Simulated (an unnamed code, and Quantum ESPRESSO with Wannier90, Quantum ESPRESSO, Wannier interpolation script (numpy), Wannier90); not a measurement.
## NbIr in the unnamed code and in Quantum ESPRESSO with Wannier90

The same cell of NbIr goes through two programs. Which numbers are robust?

Main program and level: unnamed code, and Quantum ESPRESSO with Wannier90; PBE, plane waves, spinors with spin–orbit coupling; Wannier interpolation.

## Step 1: The structure

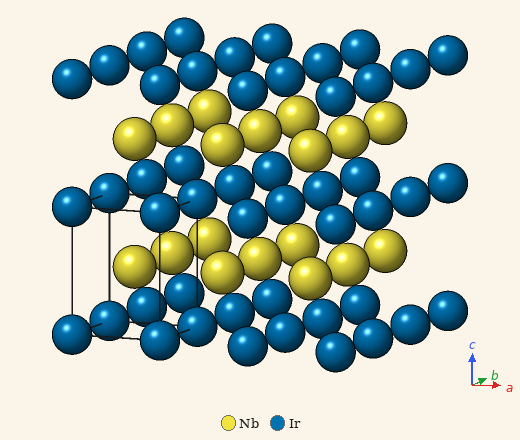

The starting structure, seen slightly off an axis (niobium yellow, iridium blue). 3×3×2 cells are drawn. Some periodic images of atoms are drawn too.

The cell is taken from the Crystallography Open Database. 

## Step 2: SCF on spinors, the unnamed code

Without spin–orbit coupling the spin Hall conductivity of a non-magnetic crystal vanishes, so the run uses two-component states. It also sets the energy scale for the windows of the Wannier step. A path through the zone is solved too, as a test for the model.

Input file input.yaml:

```yaml
crystal:
  lattice:
    - [2.850347435, 0.0, 0.0]
    - [0.0, 2.850347435, 0.0]
    - [0.0, 0.0, 3.861]
  atoms:
    - { symbol: Nb, position: [0.5, 0.5, 0.5] }
    - { symbol: Ir, position: [0.0, 0.0, 0.0] }
kpoints:
  mp_grid: { grid: [7, 7, 6] }
  band_path:
    path:
      - [0.0, 0.0, 0.0]
      - [0.0, 0.5, 0.0]
      - [0.5, 0.5, 0.0]
      - [0.0, 0.0, 0.0]
      - [0.0, 0.0, 0.5]
      - [0.0, 0.5, 0.5]
    npoints: 15
scf:
  occupations: { method: fermi_dirac, width: 0.05 }
  n_extra_bands: 24
  max_iter: 120
hamiltonian:
  xc: pbe
  pseudopotentials: { kind: nc_fr }
magnetization:
  noncollinear: true
  spin_orbit: true
basis:
  ecutwfc: 890.0
output:
  write_bands: true
  eigenvalues: true
checkpoint:
  write: ck
```

Run with:

```bash
$ dft run input.yaml --threads 2 --pin off --max-ram 6144MiB --backend cpu --events-out ev --progress --plain --runs-dir out
```

Numbers of over 12 decimals in the logs are rounded to 6 here.

The log of the run:

```text
Warning: basis.ecutwfc = 890 eV is below the records' recommended 1115.666836 eV, and the density's cutoff is lower with it unless basis.ecutrho_ratio is high enough to keep the records' density cutoff: compare with a run at a higher cutoff
scf.n_extra_bands = 24 over 30 filled bands (N_el = 30.0): the run solves 54 bands
Engine: dft, aarch64-unknown-linux-gnu
Pseudopotentials: kind: nc_fr
[...]
k-point 0: bands = [... 26 lower, 21.0171, 21.0171, 21.8633, 21.8633, 23.5534, 23.5534, 25.6885, 25.6885, ... 20 higher]
  k-point 1: bands = [... 26 lower, 20.7314, 20.7314, 21.8875, 21.8875, 22.9627, 22.9627, 24.7260, 24.7260, ... 20 higher]
  k-point 2: bands = [... 26 lower, 20.5769, 20.5769, 21.3674, 21.3674, 22.0001, 22.0001, 23.4512, 23.4512, ... 20 higher]
  k-point 39: bands = [... 26 lower, 19.7973, 19.7973, 20.9821, 20.9821, 23.3724, 23.3724, 24.5004, 24.5004, ... 20 higher]
[key lines of the parts left out:]
SCF converged after 9 iterations
Magnetization: |M| = 0.0000 μB,  M = (+0.0000, +0.0000, +0.0000) μB
Free energy (F): -4834.950698 eV
Fermi energy:    22.031216 eV
```

The job ended after 39 s (2 threads of Arm Neoverse V2, shared host; peak memory 0.57 GiB).

Read from the output:

* Fermi energy: 22.03 eV

The run, held to time reversal, converged; its Fermi energy lies at 22.03 eV on this program's zero.

The cutoff lies under the one recommended for these potentials, to save time; total energies need not be converged at it.

## Step 3: The Wannier set

The dense sums are done on a tight-binding model made from this coarse mesh. The frozen window covers the Fermi energy, where the model has to be best; the outer window reaches high to give the trial orbitals states to project on.

Trial orbitals: Nb 5s, Nb 5p, Nb 4d, Ir 6s, Ir 6p and Ir 5d (36 spinor functions). The windows are counted from the Fermi energy of the run before: outer to 39.7 eV above it, frozen to 3.0 eV.

input.yaml, the sections that differ from step 2:

```yaml
kpoints:
  mp_grid: { grid: [7, 7, 6] }
checkpoint:
  read: ck
  post_process_only: true
output:
  wannier:
    kmesh: [5, 5, 4]
    projections:
      - { species: Nb, l: s, shell: 5 }
      - { species: Nb, l: p, shell: 5 }
      - { species: Nb, l: d, shell: 4 }
      - { species: Ir, l: s, shell: 6 }
      - { species: Ir, l: p, shell: 6 }
      - { species: Ir, l: d, shell: 5 }
    seedname: w
    disentanglement: { window: [13.37, 61.74], frozen_window: [13.37, 25.03] }
# crystal, scf, hamiltonian, magnetization, basis: as in step 2
```

The log of the run:

```text
[...]
Nb: the file doesn't list 5p, so it is added from the neutral free atom
Ir: the file doesn't list 6p, so it is added from the neutral free atom
[...]
Crystal: 2 atoms, lattice volume = 31.369 Å³
Basis set: ecut = 890 eV, 1883 PW (Γ)
Bands: 54, of which v1, the nominal top of the filled ones, is band 30 counted from 1 (29 counted from 0)
Symmetry: 16 space group operations + 16 with time reversal
[...]
--- Band table (eV; the first three rows and the last of 40) ---
  k-point 0: bands = [... 26 lower, 21.0171, 21.0171, 21.8633, 21.8633, 23.5534, 23.5534, 25.6885, 25.6885, ... 20 higher]
  k-point 1: bands = [... 26 lower, 20.7314, 20.7314, 21.8875, 21.8875, 22.9627, 22.9627, 24.7260, 24.7260, ... 20 higher]
  k-point 2: bands = [... 26 lower, 20.5769, 20.5769, 21.3674, 21.3674, 22.0001, 22.0001, 23.4512, 23.4512, ... 20 higher]
  k-point 39: bands = [... 26 lower, 19.7973, 19.7973, 20.9821, 20.9821, 23.3724, 23.3724, 24.5004, 24.5004, ... 20 higher]
[key lines of the parts left out:]
Magnetization: |M| = 0.0000 μB,  M = (+0.0000, +0.0000, +0.0000) μB
Free energy (F): -4834.950698 eV
Fermi energy:    22.031216 eV
```

It took 1.9 min on 2 threads; peak memory 1.2 GiB; 3.7 min of CPU time.

The run wrote the overlaps, projections and energies for the next step.

## Step 4: Interpolation on dense meshes

The spin Berry curvature peaks sharply where spin–orbit coupling splits states near the Fermi energy, so the sum is repeated on finer meshes, and a temperature smooths the occupation step.

A script picks the subspace from the projections, lowers the spread by a short descent, and takes spin and orbital operators from the orthonormalised projections. Pairs of states closer than 0.02 eV are damped in the spin and orbital sums (the key broadening serves the optics alone). Meshes are rounded to multiples of the Wannier mesh, and the results are averaged over the point group, which imposes its zeros and equalities. The tops of the windows are set anew from the energies on the Wannier mesh. The key l_leaves_out drops the listed p shells from the orbital operator. 

Input file berry.in:

```
seed = w
model = projections
fermi_energy = 22.03122
temperature = 300
threads = 2
electrons = 14
meshes = 20 20 16  40 40 32  60 60 48
reduce_mesh = true
outer_window = 13.37 60.63
frozen_window = 13.37 25.03
subspace_iterations = 15
spread_steps = 150
start = atomic
l_leaves_out = 2 5  # p shells of the metals
broadening = 0.1
bands_file = bands.tsv
path = 0 0 0  0 0.5 0  0.5 0.5 0  0 0 0  0 0 0.5  0 0.5 0.5
check_window = 1.5
```

Run with:

```bash
$ python berry.py berry.in
```

The log of the run:

```text
Wannier interpolation of Berry-phase quantities

 bands 86, functions 36, k-points 100 (5 5 4), neighbours 6
 states in the outer window: 62 to 68; frozen: 14 to 22
 subspace: Omega_I = 34.8058 A^2 after 15 iterations; least singular value of the projections 3.24e-02; spread descent 150 steps; share on the trial orbitals 0.9852
 total spread 43.9455 A^2
   n      centre (A)                     spread (A^2)
   1    0.8623    1.9860    1.9305     1.4719
   2    1.9854    0.8615    1.9305     1.4718
   3    1.4251    1.4252    2.7740     1.3736
   4    1.4251    1.4252    2.7739     1.3735
   5    1.9863    1.9871    1.9305     1.4717
   6    0.8616    0.8657    1.9305     1.4716
[...]
sums are averaged over 32 operations of the point group (16 with time reversal)
 Fermi level of the model for 14 electrons at 300 K: 22.0239 eV (-7 meV from the typed one)

 bands on the path within 1.5 eV of the Fermi level: miss against the run's own, r.m.s. 33.1 meV, largest 176 meV (780 levels)
 model ready after 25 s

 anomalous Hall conductivity at the Fermi level (S/cm)
   mesh            T = 0: yz          zx          xy    |  T: yz          zx          xy       seconds   points summed
   20   20   16          0.0         0.0         0.0  |         0.0         0.0         0.0       8.2      6400
   40   40   32          0.0         0.0         0.0  |         0.0         0.0         0.0       9.6      7500
   60   60   48          0.0         0.0         0.0  |         0.0         0.0         0.0      24.7     19600
 mesh 20 20 16: spin Hall z:xy x:yz y:zx     198.2     247.1     147.9; orbital    4207.3    3254.7    2381.3; Nernst   0.000   0.000   0.000
 mesh 40 40 32: spin Hall z:xy x:yz y:zx     243.7     242.0     133.3; orbital    4330.0    3285.4    2202.6; Nernst   0.000   0.000   0.000
 mesh 60 60 48: spin Hall z:xy x:yz y:zx     192.0     228.7     115.0; orbital    4199.6    3331.0    2307.9; Nernst   0.000   0.000   0.000
 largest part removed by the averaging on the shifted mesh 20 20 16 (noise of model and mesh): ahc 2, shc 48, ohc 142

 at the Fermi level, T = 300 K: states below 14.000, density of states 1.641 /eV a cell
[...]
plasma energies xx yy zz (eV):    7.613    7.613    7.443
[...]
spin Hall conductivity ((hbar/e) S/cm); rows current, columns field
   x         0.0        0.0        0.0
             0.0        0.0      228.7
             0.0     -115.0        0.0
   y         0.0        0.0     -228.7
             0.0        0.0        0.0
           115.0        0.0        0.0
   z         0.0      192.0        0.0
          -192.0        0.0        0.0
             0.0        0.0        0.0
 orbital (atom-centred) Hall conductivity ((hbar/e) S/cm); rows current, columns field
   x         0.0        0.0        0.0
             0.0        0.0     3331.0
             0.0    -2307.9        0.0
   y         0.0        0.0    -3331.0
             0.0        0.0        0.0
          2307.9        0.0        0.0
   z         0.0     4199.6        0.0
         -4199.6        0.0        0.0
             0.0        0.0        0.0
[...]
done after 68 s
```

The job ended after 68 s (2 threads; peak memory 0.45 GiB).

The model follows the run's bands within 1.5 eV of the Fermi energy to 33 meV r.m.s. and 176 meV at worst, inside the 50 and 400 meV that were set as limits.

On the meshes from coarse to fine the spin Hall component z:xy at 300 K reads 198, 244 and 192 (hbar/e) S/cm. The last step changes it by about 27 %, so the sum is not converged.

T = 300 K, mesh [60, 60, 48]. Spin Hall conductivity against shift of the Fermi energy, zero at the neutral filling; values in (hbar/e) S/cm:

```
shift of the Fermi energy (eV)   z:xy  x:yz   y:zx
                          -1.4    192   388    431
                          -1.2    302   406    534
                          -1.0  -12.5   541    623
                          -0.8   35.4   497    656
                          -0.6   43.3   348    343
                          -0.4    148   347    310
                          -0.2    284   362    306
                           0.0    192   229    115
                           0.2  -57.8   156  -26.2
                           0.4   26.3  85.8  -18.2
                           0.6    109  39.8  -48.0
                           0.8    122  74.2   -0.9
                           1.0    118   136   71.4
                           1.2    129   229    175
                           1.4    241   320    346
```

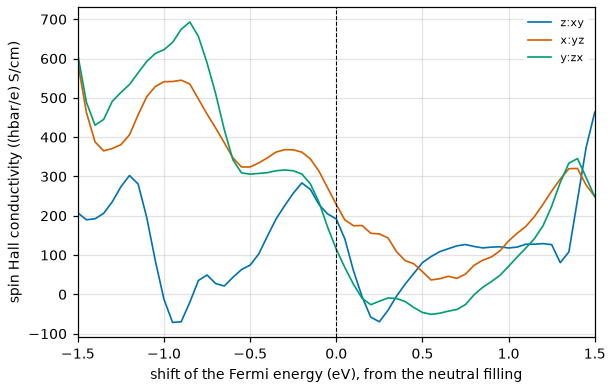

Spin Hall conductivity against shift of the Fermi energy.

## Step 5: The state with spin–orbit coupling, Quantum ESPRESSO

The second program starts from the same cell.

Input file scf.in:

```
&control
  calculation = 'scf', prefix = 'w', outdir = './tmp', pseudo_dir = './pseudo'
/
&system
  ibrav = 0, nat = 2, ntyp = 2
  ecutwfc = 70
  occupations = 'smearing', smearing = 'fd', degauss = 0.003675
  nbnd = 55
  noncolin = .true., lspinorb = .true.
/
&electrons
  conv_thr = 1e-09, mixing_beta = 0.4, mixing_mode = 'plain', electron_maxstep = 100
/
CELL_PARAMETERS angstrom
 2.85034744 0.00000000 0.00000000
 0.00000000 2.85034744 0.00000000
 0.00000000 0.00000000 3.86100000
ATOMIC_SPECIES
 Nb 1.0 Nb.upf
 Ir 1.0 Ir.upf
ATOMIC_POSITIONS crystal
 Nb 0.50000000 0.50000000 0.50000000
 Ir 0.00000000 0.00000000 0.00000000
K_POINTS automatic
 7 7 6 0 0 0
```

Run with:

```bash
$ OMP_NUM_THREADS=1 mpirun -n 2 pw.x -nk 2 -in scf.in > scf.out
```

The log of the run:

```text
[excerpt: banner, timings and solver notes left out]
Program PWSCF v.7.5 starts
     bravais-lattice index     =            0
     lattice parameter (alat)  =       5.3864  a.u.
     unit-cell volume          =     211.6859 (a.u.)^3
     number of atoms/cell      =            2
     number of atomic types    =            2
     number of electrons       =        30.00
     number of Kohn-Sham states=           55
[...]
Called by electrons:
     Called by c_bands:
     Called by *egterg:
     Called by h_psi:
     General routines
     Parallel routines
=------------------------------------------------------------------------------=
   JOB DONE.
=------------------------------------------------------------------------------=
=------------------------------------------------------------------------------=
   JOB DONE.
=------------------------------------------------------------------------------=
[key lines of the parts left out:]
!    total energy              =    -355.36235151 Ry
the Fermi energy is    22.0320 ev
convergence has been achieved in  10 iterations
```

Read from the output:

```
Fermi energy : 22.03 eV
```

The run, held to time reversal, converged; its Fermi energy lies at 22.03 eV on this program's zero.

## Step 6: Non-self-consistent run

This interface needs every point of a uniform mesh, without symmetry, and many empty states for the outer window.

Input file nscf.in:

```
&control
  calculation = 'nscf', prefix = 'w', outdir = './tmp', pseudo_dir = './pseudo', verbosity = 'low'
/
&system
  ibrav = 0, nat = 2, ntyp = 2
  ecutwfc = 70
  occupations = 'smearing', smearing = 'fd', degauss = 0.003675
  nbnd = 90
  noncolin = .true., lspinorb = .true.
  nosym = .true., noinv = .true.
/
&electrons
  conv_thr = 1e-09, mixing_beta = 0.4, mixing_mode = 'plain', electron_maxstep = 100, diago_full_acc = .true.
/
CELL_PARAMETERS angstrom
 2.85034744 0.00000000 0.00000000
 0.00000000 2.85034744 0.00000000
 0.00000000 0.00000000 3.86100000
ATOMIC_SPECIES
 Nb 1.0 Nb.upf
 Ir 1.0 Ir.upf
ATOMIC_POSITIONS crystal
 Nb 0.50000000 0.50000000 0.50000000
 Ir 0.00000000 0.00000000 0.00000000
K_POINTS crystal
100
 0.0000000000 0.0000000000 0.0000000000 0.01000000
 0.0000000000 0.0000000000 0.2500000000 0.01000000
 0.0000000000 0.0000000000 0.5000000000 0.01000000
 ... (the rest of the uniform mesh)
```

Run with:

```bash
$ OMP_NUM_THREADS=1 mpirun -n 2 pw.x -nk 2 -in nscf.in > nscf.out
```

The log of the run:

```text
[excerpt: banner, timings and solver notes left out]
[banner, memory and clock lines left out]
     bravais-lattice index     =            0
     lattice parameter (alat)  =       5.3864  a.u.
     unit-cell volume          =     211.6859 (a.u.)^3
     number of atoms/cell      =            2
     number of atomic types    =            2
     number of electrons       =        30.00
     number of Kohn-Sham states=           90
     kinetic-energy cutoff     =      70.0000  Ry
     charge density cutoff     =     280.0000  Ry
[...]
Dense  grid:    16807 G-vectors     FFT dimensions: (  30,  30,  40)
     The potential is recalculated from file :
     ./tmp/w.save/charge-density
     Starting wfcs are   40 randomized atomic wfcs +   50 random wfcs
     Band Structure Calculation
     End of band structure calculation
     Number of k-points >= 100: set verbosity='high' to print the bands.
     the Fermi energy is    22.2136 ev
     (compare with:    22.0320 eV, computed in scf)
     XML data file, pseudopotentials, collected wavefunctions
```

## Step 7: Overlaps, projections and spin matrices

Overlaps between neighbouring points give spreads and the position operator; the spin matrices serve the spin current.

Input file pw2wan.in:

```
&inputpp
  outdir = './tmp', prefix = 'w', seedname = 'w'
  write_mmn = .true., write_amn = .true., write_spn = .true., spn_formatted = .true.
/
```

Run with:

```bash
$ OMP_NUM_THREADS=1 mpirun -n 2 pw2wannier90.x -in pw2wan.in > pw2wannier90.out
```

The log of the run:

```text
[excerpt: banner, timings and solver notes left out]
[banner, memory and clock lines left out]
     Reading nscf_save data
     ./tmp/w.save/
     IMPORTANT: XC functional enforced from input :
     Exchange-correlation= PBE
                           (   1   4   3   4   0   0   0)
     Any further DFT definition will be discarded
     Please, verify this is what you really want
     Reading collected, re-writing distributed wavefunctions
      Spin CASE ( non-collinear )
  Wannier mode is: standalone
  -----------------
  *** Reading nnkp
  -----------------
[...]
0.500000    0.500000    0.677286  1  1  1    1.000000
[... cut ...]
  *** Compute  A projections
  Number of local k points =      100
  AMN calculated
  ---------------
  *** Compute  M
  ---------------
  Number of local k points =      100
  MMN calculated
  ------------------
  *** Compute  Spin
  ------------------
  Number of local k points =      100
  SPIN calculated
  *** Orbital terms are not computed
  *** SHC terms are not computed
  ----------------
  *** Write bands
  ----------------
  *** Plot info is not printed
  *** Parity info is not printed
  ------------
  *** Stop pp
  ------------
     Internal routines:
     Internal routines:
```

## Step 8: Wannier90

The subspace is chosen for smoothness across the zone with the frozen states kept; with no localisation steps the functions are the projections of the trial orbitals on that subspace.

Input file w.win:

```
num_wann = 36
num_bands = 74
exclude_bands = 1-16
dis_win_max = 63.33
dis_froz_max = 25.03
dis_num_iter = 40
dis_conv_tol = 1e-7
dis_mix_ratio = 0.8
num_iter = 0
conv_tol = 1e-6
conv_window = 4
num_print_cycles = 50
guiding_centres = true
spinors = true
spn_formatted = true
write_u_matrices = true
begin projections
f=0.500000,0.500000,0.500000:s;p;d
f=0.000000,0.000000,0.000000:s;p;d
end projections
begin unit_cell_cart
ang
 2.85034744 0.00000000 0.00000000
 0.00000000 2.85034744 0.00000000
 0.00000000 0.00000000 3.86100000
end unit_cell_cart
begin atoms_frac
Nb 0.50000000 0.50000000 0.50000000
Ir 0.00000000 0.00000000 0.00000000
end atoms_frac
mp_grid = 5 5 4
begin kpoints
 0.0000000000 0.0000000000 0.0000000000
 0.0000000000 0.0000000000 0.2500000000
 0.0000000000 0.0000000000 0.5000000000
 ... (the rest of the uniform mesh)
end kpoints
```

Run with:

```bash
$ OMP_NUM_THREADS=1 mpirun -n 2 wannier90.x w > wannier90.out
```

The log of the run:

```text
[excerpt: banners, tables of k-points and intermediate centres left out]
                                    SYSTEM
                                    ------
                              Lattice Vectors (Ang)
                    a_1     2.850347   0.000000   0.000000
                    a_2     0.000000   2.850347   0.000000
                    a_3     0.000000   0.000000   3.861000
                   Unit Cell Volume:      31.36862  (Ang^3)
                        Reciprocal-Space Vectors (Ang^-1)
                    b_1     2.204358   0.000000   0.000000
[...]
 All done: wannier90 exiting
```

Wannier90's subspace iteration was stopped at its cap, which is common practice; the check of the interpolation is the first test of the model.

This step gave:

```yaml
gauge_invariant_spread: 33.25 Å²
diagonal_spread: 0.001461 Å²
off_diagonal_spread: 23.29 Å²
total_spread: 56.54 Å²
```

Interpolated by postw90 (geninterp) along a path through the zone, the model misses the run's bands near the Fermi energy by 28 meV r.m.s. (176 meV at most).

(Continued in part 2 of 2.)

[Logs and program files are shortened in this print: banners, set-up blocks, solver, clock and traceback lines can be left out without a mark of their own.]

[Logs are printed without paths, hosts, clocks, repeated set-up lines and the standing remarks that a program may print on its own settings, such as how far it seeks lower states.]

[Hosts, paths, dates, database ids (printed as entryN), source tags and the programs' standing remarks are cut or masked in the printed files.]

[Where a cell is said to come from a database of computed structures, the database is the Materials Project.]

[Lattice constants of own cells that a recipe calls measured were typed without a cited source.]
